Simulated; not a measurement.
**CH3AlClFSi: one molecule under many settings**

Aim: run CH3AlClFSi under a spread of inputs, and see what each costs and gives.

Method: the settings change from run to run; program: unnamed code, Gaussian basis.

## (1) The relaxed structure

The structure was relaxed beforehand with PBE0-D4/def2-TZVP.

SMILES `F[Si]1(Cl)[CH2][AlH]1`, 8 atoms, charge 0, spin multiplicity 1.

Atoms are counted from 1 here; the program's logs count them from 0.

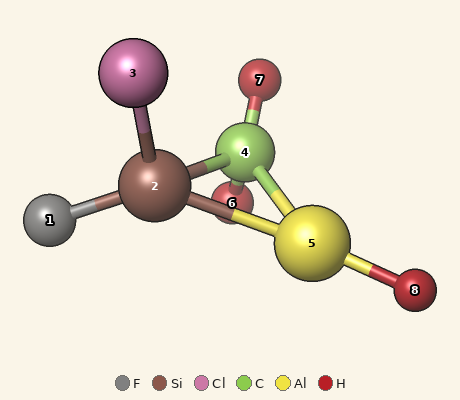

The structure; fluorine grey, silicon brown, chlorine pink, carbon green, aluminium yellow, hydrogen red; atoms are numbered from 1 in the order of the file.

## (2) B3LYP/def2-mTZVP

Set apart from the defaults: D3(BJ) dispersion.

in.yaml

```yaml
crystal:
  periodic: [false, false, false]
  atoms:
    - {symbol: F, position_ang: [0.400404, -1.069445, 2.206363]}
    - {symbol: Si, position_ang: [0.434667, -0.811590, 0.630873]}
    - {symbol: Cl, position_ang: [2.270609, -1.467675, -0.030083]}
    - {symbol: C, position_ang: [0.074195, 0.903309, 0.001921]}
    - {symbol: Al, position_ang: [-1.081817, -0.307309, -1.053408]}
    - {symbol: H, position_ang: [-0.702030, 1.315050, 0.678027]}
    - {symbol: H, position_ang: [0.799956, 1.682001, -0.229039]}
    - {symbol: H, position_ang: [-2.103785, -0.301540, -2.260354]}
basis:
  gaussian: {orbitals: def2-mTZVP}
hamiltonian: {xc: {name: B3LYP}, dispersion: d3bj}
output: {forces: true}
```

Started as:

```bash
dft run in.yaml --threads 2 --pin off --events-out ev --progress --plain --max-ram 4352MiB
```

Output (excerpt; [...] marks lines left out):

```text
Functional definition: B3LYP
  name "B3LYP"
  cite "Stephens, Devlin, Chabalowski & Frisch, J. Phys. Chem. 98, 11623 (1994) doi:10.1021/j100096a001"
  cite "Becke, Phys. Rev. A 38, 3098 (1988) doi:10.1103/PhysRevA.38.3098"
  cite "Lee, Yang & Parr, Phys. Rev. B 37, 785 (1988) doi:10.1103/PhysRevB.37.785"
  cite "Vosko, Wilk & Nusair, Can. J. Phys. 58, 1200 (1980) doi:10.1139/p80-159"
[...]
988 factors; integrals over basis functions are off by at most 1.2e-3 eV
[...]
mean field -30804.81829141 eV, -1132.0561919537 hartree, gradient 2.7e-5 eV, S^2 0.000000; 0 other end points of the search recorded, 0 dependent functions left out
[...]
reference -30804.81857403 eV, -1132.0562023397 hartree; 31, 31 occupied and 82, 82 virtual orbitals, 988 factors
Total energy: -30805.20559369 eV, -1132.0704250498 hartree
Atom 0 at     0.400404    -1.069445     2.206363 Å, force    -0.050748    -0.087831     0.573125 eV/Å
Atom 1 at     0.434667    -0.811590     0.630873 Å, force    -0.211024     0.075527    -0.254065 eV/Å
Atom 2 at     2.270609    -1.467675    -0.030083 Å, force     0.464676    -0.167246    -0.165941 eV/Å
Atom 3 at     0.074195     0.903309     0.001921 Å, force    -0.113135     0.138154     0.069386 eV/Å
Atom 4 at    -1.081817    -0.307309    -1.053408 Å, force    -0.160308     0.008216    -0.233088 eV/Å
Atom 5 at    -0.702030     1.315050     0.678027 Å, force     0.087737     0.088135     0.003582 eV/Å
Atom 6 at     0.799956     1.682001    -0.229039 Å, force    -0.023273    -0.037195    -0.007461 eV/Å
Atom 7 at    -2.103785    -0.301540    -2.260354 Å, force     0.006076    -0.017761     0.014461 eV/Å
Dipole moment:    -0.474631     0.262335    -0.372034 e Å
```

Wall time 3.1 s (2 threads of Arm Neoverse V1, shared host).

Largest force 0.582 eV/Å, dipole 3.16 D.

## (3) wPBEh/ANO-RCC-VTZP

Set apart from the defaults: atoms shaken by 0.08 Å, the search for lower states set to off.

in.yaml

```yaml
crystal:
  periodic: [false, false, false]
  atoms:
    - {symbol: F, position_ang: [0.374672, -1.175834, 2.201297]}
    - {symbol: Si, position_ang: [0.403578, -0.871764, 0.553793]}
    - {symbol: Cl, position_ang: [2.375389, -1.535486, -0.055747]}
    - {symbol: C, position_ang: [-0.078015, 0.866265, 0.039722]}
    - {symbol: Al, position_ang: [-1.032831, -0.245876, -1.016355]}
    - {symbol: H, position_ang: [-0.678849, 1.305548, 0.621233]}
    - {symbol: H, position_ang: [0.942117, 1.548538, -0.202635]}
    - {symbol: H, position_ang: [-2.037913, -0.306561, -2.144803]}
basis:
  gaussian: {orbitals: ANO-RCC-VTZP}
hamiltonian: {xc: {name: wPBEh}}
scf: {lower_state_search: off}
```

Same command.

Output (excerpt; [...] marks lines left out):

```text
Functional definition: wPBEh
  name "wPBEh"
  cite "Heyd, Scuseria & Ernzerhof, J. Chem. Phys. 118, 8207 (2003) doi:10.1063/1.1564060"
  cite "Krukau, Vydrov, Izmaylov & Scuseria, J. Chem. Phys. 125, 224106 (2006) doi:10.1063/1.2404663"
  cite "Heyd & Scuseria, J. Chem. Phys. 120, 7274 (2004) doi:10.1063/1.1668634"
  cite "Ernzerhof & Perdew, J. Chem. Phys. 109, 3313 (1998) doi:10.1063/1.476928"
  cite "Perdew, Burke & Ernzerhof, Phys. Rev. Lett. 77, 3865 (1996) doi:10.1103/PhysRevLett.77.3865"
  parent pbe
[...]
1721 factors; their error is unknown
105 factors; integrals over basis functions are off by at most 3.8e-6 eV
[...]
mean field -30860.64405801 eV, -1134.1077510362 hartree, gradient 3.4e-6 eV, S^2 0.000000; 0 other end points of the search recorded, 0 dependent functions left out
reference -30860.64413323 eV, -1134.1077538003 hartree; 31, 31 occupied and 173, 173 virtual orbitals, 1721 factors
Total energy: -30860.64413323 eV, -1134.1077538003 hartree
Relativity: scalar
Checks for a lower state left out: stability, starts, cluster_reference, orbital_swaps, neighbouring_geometries, increment
```

It took 7.5 s on 2 threads of Arm Neoverse V1, shared host; peak memory 0.56 GiB.

## (4) wPBEh/cc-pVTZ

Set apart from the defaults: relativity set to scalar, high accuracy, the search for lower states set to light.

in.yaml

```yaml
crystal:
  periodic: [false, false, false]
  atoms:
    - {symbol: F, position_ang: [0.400404, -1.069445, 2.206363]}
    - {symbol: Si, position_ang: [0.434667, -0.811590, 0.630873]}
    - {symbol: Cl, position_ang: [2.270609, -1.467675, -0.030083]}
    - {symbol: C, position_ang: [0.074195, 0.903309, 0.001921]}
    - {symbol: Al, position_ang: [-1.081817, -0.307309, -1.053408]}
    - {symbol: H, position_ang: [-0.702030, 1.315050, 0.678027]}
    - {symbol: H, position_ang: [0.799956, 1.682001, -0.229039]}
    - {symbol: H, position_ang: [-2.103785, -0.301540, -2.260354]}
basis:
  gaussian: {orbitals: cc-pVTZ}
hamiltonian: {xc: {name: wPBEh}, pseudopotentials: {relativity: scalar}}
accuracy: high
scf: {lower_state_search: light}
```

Launched as before.

Output (excerpt; [...] marks lines left out):

```text
Functional definition: wPBEh
  name "wPBEh"
  cite "Heyd, Scuseria & Ernzerhof, J. Chem. Phys. 118, 8207 (2003) doi:10.1063/1.1564060"
  cite "Krukau, Vydrov, Izmaylov & Scuseria, J. Chem. Phys. 125, 224106 (2006) doi:10.1063/1.2404663"
  cite "Heyd & Scuseria, J. Chem. Phys. 120, 7274 (2004) doi:10.1063/1.1668634"
  cite "Ernzerhof & Perdew, J. Chem. Phys. 109, 3313 (1998) doi:10.1063/1.476928"
  cite "Perdew, Burke & Ernzerhof, Phys. Rev. Lett. 77, 3865 (1996) doi:10.1103/PhysRevLett.77.3865"
  parent pbe
[...]
3478 factors; integrals over basis functions are off by at most 4.0e-9 eV
123 factors; integrals over basis functions are off by at most 1.1e-9 eV
[...]
mean field -30853.32033343 eV, -1133.8386091219 hartree, gradient 5.4e-8 eV, S^2 0.000000; 0 other end points of the search recorded, 0 dependent functions left out
reference -30853.32033735 eV, -1133.8386092661 hartree; 31, 31 occupied and 173, 173 virtual orbitals, 3478 factors
Total energy: -30853.32033735 eV, -1133.8386092661 hartree
Relativity: scalar
```

It took 21 s on 2 threads of Arm Neoverse V1, shared host; peak memory 1.2 GiB.

## (5) revPBE/ANO-RCC-VTZP

This run has density fitting with cc-pVTZ-jkfit, a grid of angular degree 23, a point charge of 0.50 e beside it.

in.yaml: that of step 4 with these lines changed.

```diff
@@ -12,5 +12,3 @@
 basis:
-  gaussian: {orbitals: cc-pVTZ}
-hamiltonian: {xc: {name: wPBEh}, pseudopotentials: {relativity: scalar}}
-accuracy: high
-scf: {lower_state_search: light}
+  gaussian: {orbitals: ANO-RCC-VTZP, fitting: {mean_field: cc-pVTZ-jkfit}, final_grid: {core_spheres: 8, valence_spheres: 7, degree: 23}, point_charges: [{charge: 0.50, position_ang: [5.497, 0.675, -0.066]}]}
+hamiltonian: {xc: {name: revPBE}}
```

Launched as before.

Output:

```text
Functional definition: revPBE
  name "revPBE"
  cite "Zhang & Yang, Phys. Rev. Lett. 80, 890 (1998) doi:10.1103/PhysRevLett.80.890"
  cite "Perdew, Burke & Ernzerhof, Phys. Rev. Lett. 77, 3865 (1996) doi:10.1103/PhysRevLett.77.3865"
  parameter kappa = 1.245
  parameter beta = 0.06672455060314922
  exchange = pbe_x(kappa = kappa, mu = beta*pi^2/3)
  correlation = pbe_c(beta = beta)
611 factors; integrals over basis functions are off by at most 1.2e0 eV
mean field evaluation 1: about -30854.9276 eV, gradient 7.7e1 eV
mean field evaluation 2: about -30794.0823 eV, gradient 1.4e2 eV
mean field evaluation 4: about -30867.5562 eV, gradient 1.6e1 eV
mean field evaluation 8: about -30868.4162 eV, gradient 2.3e-1 eV
mean field evaluation 16: about -30868.4166 eV, gradient 6.8e-5 eV
mean field -30868.41663315 eV, -1134.3933879040 hartree, gradient 6.8e-5 eV, S^2 0.000000; 0 other end points of the search recorded, 0 dependent functions left out
reference -30868.41672852 eV, -1134.3933914088 hartree; 31, 31 occupied and 173, 173 virtual orbitals, 611 factors
Total energy: -30868.41672852 eV, -1134.3933914088 hartree
Relativity: scalar
```

Run time: 3.7 s. Hardware: 2 threads of Arm Neoverse V1, shared host.

## (6) RPBE/x2c-TZVPPall

This run has coordinates scaled by 1.05, a grid of angular degree 23.

in.yaml

```yaml
crystal:
  periodic: [false, false, false]
  atoms:
    - {symbol: F, position_ang: [0.420425, -1.122917, 2.316681]}
    - {symbol: Si, position_ang: [0.456400, -0.852169, 0.662417]}
    - {symbol: Cl, position_ang: [2.384139, -1.541058, -0.031588]}
    - {symbol: C, position_ang: [0.077905, 0.948475, 0.002018]}
    - {symbol: Al, position_ang: [-1.135908, -0.322674, -1.106079]}
    - {symbol: H, position_ang: [-0.737132, 1.380803, 0.711928]}
    - {symbol: H, position_ang: [0.839953, 1.766101, -0.240491]}
    - {symbol: H, position_ang: [-2.208975, -0.316617, -2.373372]}
basis:
  gaussian: {orbitals: x2c-TZVPPall, final_grid: {core_spheres: 8, valence_spheres: 7, degree: 23}}
hamiltonian: {xc: {name: RPBE}}
output: {forces: true}
```

Same command.

Output (excerpt; [...] marks lines left out):

```text
Functional definition: RPBE
  name "RPBE"
  cite "Hammer, Hansen & Nørskov, Phys. Rev. B 59, 7413 (1999) doi:10.1103/PhysRevB.59.7413"
  cite "Perdew, Burke & Ernzerhof, Phys. Rev. Lett. 77, 3865 (1996) doi:10.1103/PhysRevLett.77.3865"
[...]
1379 factors; their error is unknown
[...]
mean field -30871.35684897 eV, -1134.5014388423 hartree, gradient 6.7e-5 eV, S^2 0.000000; 0 other end points of the search recorded, 0 dependent functions left out
[...]
reference -30871.35689131 eV, -1134.5014403984 hartree; 31, 31 occupied and 199, 199 virtual orbitals, 1379 factors
Total energy: -30871.35689131 eV, -1134.5014403984 hartree
Relativity: scalar
Atom 0 at     0.420425    -1.122917     2.316681 Å, force     0.045456     0.216916    -1.207318 eV/Å
Atom 1 at     0.456400    -0.852169     0.662417 Å, force     0.230699     0.365447     0.222729 eV/Å
Atom 2 at     2.384139    -1.541058    -0.031588 Å, force    -0.846029     0.316271     0.305879 eV/Å
Atom 3 at     0.077905     0.948475     0.002018 Å, force    -0.254360     0.156174     0.387426 eV/Å
Atom 4 at    -1.135908    -0.322674    -1.106079 Å, force     0.353912     0.310008     0.209723 eV/Å
Atom 5 at    -0.737132     1.380803     0.711928 Å, force     0.920982    -0.437057    -0.700771 eV/Å
Atom 6 at     0.839953     1.766101    -0.240491 Å, force    -0.883103    -0.907794     0.272519 eV/Å
Atom 7 at    -2.208975    -0.316617    -2.373372 Å, force     0.432444    -0.019965     0.509813 eV/Å
Dipole moment:    -0.477179     0.296203    -0.405128 e Å
```

It took 3.1 s on 2 threads of Arm Neoverse V1, shared host.

Largest force 1.295 eV/Å, dipole 3.33 D.

## (7) B2PLYP/def2-mTZVPP

This run has atoms shaken by 0.08 Å, density fitting with def2-universal-jkfit.

in.yaml

```yaml
crystal:
  periodic: [false, false, false]
  atoms:
    - {symbol: F, position_ang: [0.472649, -1.144099, 2.095265]}
    - {symbol: Si, position_ang: [0.400973, -0.896127, 0.649389]}
    - {symbol: Cl, position_ang: [2.361087, -1.561647, -0.168940]}
    - {symbol: C, position_ang: [-0.004970, 0.911704, 0.194388]}
    - {symbol: Al, position_ang: [-0.891274, -0.330784, -1.062831]}
    - {symbol: H, position_ang: [-0.735169, 1.226971, 0.761117]}
    - {symbol: H, position_ang: [0.789434, 1.710412, -0.277548]}
    - {symbol: H, position_ang: [-2.029948, -0.360656, -2.377478]}
basis:
  gaussian: {orbitals: def2-mTZVPP, fitting: {mean_field: def2-universal-jkfit}}
hamiltonian: {xc: {name: B2PLYP}}
output: {forces: true}
```

The command is unchanged.

Output (excerpt; [...] marks lines left out):

```text
Functional definition: B2PLYP
  name "B2PLYP"
  cite "Grimme, J. Chem. Phys. 124, 034108 (2006) doi:10.1063/1.2148954"
  cite "Becke, Phys. Rev. A 38, 3098 (1988) doi:10.1103/PhysRevA.38.3098"
  cite "Lee, Yang & Parr, Phys. Rev. B 37, 785 (1988) doi:10.1103/PhysRevB.37.785"
[...]
590 factors; integrals over basis functions are off by at most 1.6e0 eV
[...]
mean field -30782.70069417 eV, -1131.2433852468 hartree, gradient 4.7e-6 eV, S^2 0.000000; 0 other end points of the search recorded, 0 dependent functions left out
17 core orbitals not correlated: weight in the atoms' cores, before any rotation towards them, 1.000 or more for the frozen orbitals, at most 0.000 for the correlated occupied ones
reference -30782.70087054 eV, -1131.2433917283 hartree; 14, 14 occupied and 103, 103 virtual orbitals, 590 factors
second order -22.20341414 eV of doubles, -0.00000000 eV of singles
[...]
Total energy: -30788.69579236 eV, -1131.4637010416 hartree
Atom 0 at     0.472649    -1.144099     2.095265 Å, force     0.160217    -1.420673     6.426674 eV/Å
Atom 1 at     0.400973    -0.896127     0.649389 Å, force     1.963263     1.060660    -5.508361 eV/Å
Atom 2 at     2.361087    -1.561647    -0.168940 Å, force    -1.175201     0.575803     0.428499 eV/Å
Atom 3 at    -0.004970     0.911704     0.194388 Å, force     6.292690    -0.988131    -5.315120 eV/Å
Atom 4 at    -0.891274    -0.330784    -1.062831 Å, force    -2.533708     0.218375    -2.362971 eV/Å
Atom 5 at    -0.735169     1.226971     0.761117 Å, force    -3.835005     2.407238     3.346458 eV/Å
Atom 6 at     0.789434     1.710412    -0.277548 Å, force    -2.074901    -1.821767     1.797988 eV/Å
Atom 7 at    -2.029948    -0.360656    -2.377478 Å, force     1.202644    -0.031504     1.186834 eV/Å
Dipole moment:    -0.538132     0.239123    -0.198553 e Å
```

It took 8 s on 2 threads of Arm Neoverse V1, shared host.

Largest force 8.296 eV/Å, dipole 2.98 D.

## (8) wB97M-V/aug-pcseg-2

This run has atoms shaken by 0.15 Å, density fitting with cc-pVTZ-jkfit, relativity set to none.

in.yaml

```yaml
crystal:
  periodic: [false, false, false]
  atoms:
    - {symbol: F, position_ang: [0.159182, -1.223516, 2.016684]}
    - {symbol: Si, position_ang: [0.535721, -0.997528, 0.725435]}
    - {symbol: Cl, position_ang: [2.265091, -1.158714, 0.019935]}
    - {symbol: C, position_ang: [-0.061604, 0.912219, -0.319348]}
    - {symbol: Al, position_ang: [-0.899371, -0.318072, -0.986125]}
    - {symbol: H, position_ang: [-0.749376, 1.439624, 0.722917]}
    - {symbol: H, position_ang: [0.993216, 1.579618, -0.185384]}
    - {symbol: H, position_ang: [-2.210889, 0.074255, -2.314778]}
basis:
  gaussian: {orbitals: aug-pcseg-2, fitting: {mean_field: cc-pVTZ-jkfit}}
hamiltonian: {xc: {name: wB97M-V}, pseudopotentials: {relativity: none}}
```

The command is unchanged.

Output (excerpt; [...] marks lines left out):

```text
Functional definition: wB97M-V
  name "wB97M-V"
  cite "Mardirossian & Head-Gordon, J. Chem. Phys. 144, 214110 (2016) doi:10.1063/1.4952647"
  cite "Becke, J. Chem. Phys. 107, 8554 (1997) doi:10.1063/1.475007"
  cite "Vydrov & Van Voorhis, J. Chem. Phys. 133, 244103 (2010) doi:10.1063/1.3521275"
  # Of w^i u^j: cxij and so on, Table III.
[...]
  gx(w, u) = 1 - cx + cx01*u + cx10*w
  gss(w, u) = css00 + css04*u^4 + css10*w + css20*w^2 + css43*w^4*u^3
  gos(w, u) = cos00 + cos10*w + (cos20 + cos21*u)*w^2 + (cos60 + cos61*u)*w^6
[...]
      + integral(e_c_pw_mod_opposite_spin*gos(b97_w_opposite, b97_u_opposite)) + vv10(b, c)
611 factors; integrals over basis functions are off by at most 9.4e-1 eV
611 factors; integrals over basis functions are off by at most 2.8e-2 eV
[...]
mean field -30796.00019534 eV, -1131.7321329002 hartree, gradient 3.8e-5 eV, S^2 0.000000; 0 other end points of the search recorded, 0 dependent functions left out
reference -30796.00029360 eV, -1131.7321365112 hartree; 31, 31 occupied and 280, 280 virtual orbitals, 611 factors
Total energy: -30796.00029360 eV, -1131.7321365112 hartree
```

Wall time 33 s (2 threads of Arm Neoverse V1, shared host); peak memory 1.1 GiB.

## (9) wPBEh/cc-pVTZ

Set apart from the defaults: charge -1, multiplicity 2, restricted open-shell orbitals, atoms shaken by 0.15 Å, a point charge of 0.50 e beside it.

in.yaml

```yaml
crystal:
  periodic: [false, false, false]
  atoms:
    - {symbol: F, position_ang: [0.641845, -0.914109, 2.276921]}
    - {symbol: Si, position_ang: [-0.072393, -0.580485, 0.469152]}
    - {symbol: Cl, position_ang: [2.111430, -1.398549, -0.310672]}
    - {symbol: C, position_ang: [-0.009851, 0.704236, -0.048608]}
    - {symbol: Al, position_ang: [-1.305695, -0.527058, -0.890714]}
    - {symbol: H, position_ang: [-0.682733, 1.480882, 0.821015]}
    - {symbol: H, position_ang: [0.728804, 1.732966, -0.290489]}
    - {symbol: H, position_ang: [-2.116271, -0.376723, -2.243189]}
basis:
  gaussian: {orbitals: cc-pVTZ, point_charges: [{charge: 0.50, position_ang: [6.536, -0.169, 0.487]}]}
total_charge: -1
magnetization: {spin_polarized: false, initial_magnetization: 1}
hamiltonian: {xc: {name: wPBEh}}
```

The command is unchanged.

Output (excerpt; [...] marks lines left out):

```text
Functional definition: wPBEh
  name "wPBEh"
  cite "Heyd, Scuseria & Ernzerhof, J. Chem. Phys. 118, 8207 (2003) doi:10.1063/1.1564060"
  cite "Krukau, Vydrov, Izmaylov & Scuseria, J. Chem. Phys. 125, 224106 (2006) doi:10.1063/1.2404663"
  cite "Heyd & Scuseria, J. Chem. Phys. 120, 7274 (2004) doi:10.1063/1.1668634"
  cite "Ernzerhof & Perdew, J. Chem. Phys. 109, 3313 (1998) doi:10.1063/1.476928"
  cite "Perdew, Burke & Ernzerhof, Phys. Rev. Lett. 77, 3865 (1996) doi:10.1103/PhysRevLett.77.3865"
  parent pbe
[...]
1367 factors; their error is unknown
107 factors; integrals over basis functions are off by at most 5.0e-7 eV
[...]
mean field -30784.95371098 eV, -1131.3261820872 hartree, gradient 6.4e-5 eV, S^2 0.750000; 0 other end points of the search recorded, 0 dependent functions left out
reference -30784.95375510 eV, -1131.3261837088 hartree; 32, 31 occupied and 172, 173 virtual orbitals, 1367 factors
Total energy: -30784.95375510 eV, -1131.3261837088 hartree
```

Wall time 12 s (2 threads of Arm Neoverse V1, shared host); peak memory 1 GiB.

## (10) PBE0/cc-pVTZ-DK

Set apart from the defaults: multiplicity 3, atoms shaken by 0.03 Å, D3(BJ) with three-body dispersion.

in.yaml

```yaml
crystal:
  periodic: [false, false, false]
  atoms:
    - {symbol: F, position_ang: [0.410920, -1.030148, 2.197307]}
    - {symbol: Si, position_ang: [0.452945, -0.803221, 0.639885]}
    - {symbol: Cl, position_ang: [2.217035, -1.473017, -0.048450]}
    - {symbol: C, position_ang: [0.110946, 0.933533, -0.036159]}
    - {symbol: Al, position_ang: [-1.088223, -0.296150, -1.059854]}
    - {symbol: H, position_ang: [-0.670726, 1.285818, 0.664237]}
    - {symbol: H, position_ang: [0.766737, 1.658521, -0.183151]}
    - {symbol: H, position_ang: [-2.069238, -0.333835, -2.285135]}
basis:
  gaussian: {orbitals: cc-pVTZ-DK}
magnetization: {spin_polarized: true, initial_magnetization: 2}
hamiltonian: {xc: {name: PBE0}, dispersion: d3bjatm}
output: {forces: true}
```

Same command.

Output (excerpt; [...] marks lines left out):

```text
Functional definition: PBE0
  name "PBE0"
  cite "Adamo & Barone, J. Chem. Phys. 110, 6158 (1999) doi:10.1063/1.478522"
  cite "Perdew, Burke & Ernzerhof, Phys. Rev. Lett. 77, 3865 (1996) doi:10.1103/PhysRevLett.77.3865"
  parent pbe
[...]
1378 factors; their error is unknown
[...]
mean field -30857.10007205 eV, -1133.9775119543 hartree, gradient 2.8e-5 eV, S^2 2.006070; 2 other end points of the search recorded, 0 dependent functions left out
[...]
reference -30857.10010733 eV, -1133.9775132508 hartree; 32, 30 occupied and 172, 174 virtual orbitals, 1378 factors
Total energy: -30857.28644209 eV, -1133.9843609267 hartree
Relativity: scalar
Atom 0 at     0.410920    -1.030148     2.197307 Å, force    -0.226527    -0.502978     0.607537 eV/Å
Atom 1 at     0.452945    -0.803221     0.639885 Å, force     0.864965     1.925757    -0.455367 eV/Å
Atom 2 at     2.217035    -1.473017    -0.048450 Å, force     0.819459    -0.619640     0.008311 eV/Å
Atom 3 at     0.110946     0.933533    -0.036159 Å, force    -4.620897    -4.143967     2.361632 eV/Å
Atom 4 at    -1.088223    -0.296150    -1.059854 Å, force    -0.763206     0.865722    -1.044687 eV/Å
Atom 5 at    -0.670726     1.285818     0.664237 Å, force     0.414272     0.185172    -0.166746 eV/Å
Atom 6 at     0.766737     1.658521    -0.183151 Å, force     3.489610     2.654911    -1.307345 eV/Å
Atom 7 at    -2.069238    -0.333835    -2.285135 Å, force     0.022324    -0.364977    -0.003334 eV/Å
Dipole moment:     0.027584     0.082430     0.023851 e Å
```

Wall time 15 s (2 threads of Arm Neoverse V1, shared host); peak memory 0.74 GiB.

Largest force 6.641 eV/Å, dipole 0.43 D, ⟨S²⟩ 2.006.

## (11) The runs in one table

| level | charge | multiplicity | geometry | functions | energy (eV) | time |
| --- | --- | --- | --- | --- | --- | --- |
| B3LYP/def2-mTZVP | 0 | 1 | relaxed | 113 | -30805.206 | 3.1 s |
| wPBEh/ANO-RCC-VTZP | 0 | 1 | shaken | 204 | -30860.644 | 7.5 s |
| wPBEh/cc-pVTZ | 0 | 1 | relaxed | 204 | -30853.320 | 21 s |
| revPBE/ANO-RCC-VTZP | 0 | 1 | relaxed, point charge | 204 | -30868.417 | 3.7 s |
| RPBE/x2c-TZVPPall | 0 | 1 | scaled | 230 | -30871.357 | 3.1 s |
| B2PLYP/def2-mTZVPP | 0 | 1 | shaken | 134 | -30788.696 | 8 s |
| wB97M-V/aug-pcseg-2 | 0 | 1 | shaken | 311 | -30796.000 | 33 s |
| wPBEh/cc-pVTZ | -1 | 2 | shaken, point charge | 204 | -30784.954 | 12 s |
| PBE0/cc-pVTZ-DK | 0 | 3 | shaken | 204 | -30857.286 | 15 s |

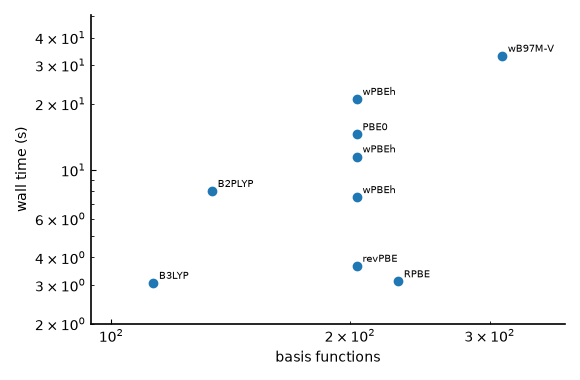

Wall time against the number of basis functions (shared host).

## (12) What came out

| quantity | value |
| --- | --- |
| runs | 9 |
| quickest | B3LYP/def2-mTZVP, 3.1 s |
| slowest | wB97M-V/aug-pcseg-2, 33 s |
| spread of total energies, same state and geometry | 48.1 eV |

**Reading.** wB97M-V/aug-pcseg-2 took 11 times as long as B3LYP/def2-mTZVP. Total energies of the same state differ by 48 eV between levels (basis, cores and relativity included), so only differences within one level mean anything. Relativity, where set, shifts totals too. At the PBE0-D4/def2-TZVP geometry and in the same state, other levels leave forces up to 0.58 eV/Å (B3LYP/def2-mTZVP), against 8.3 eV/Å where the atoms were moved.
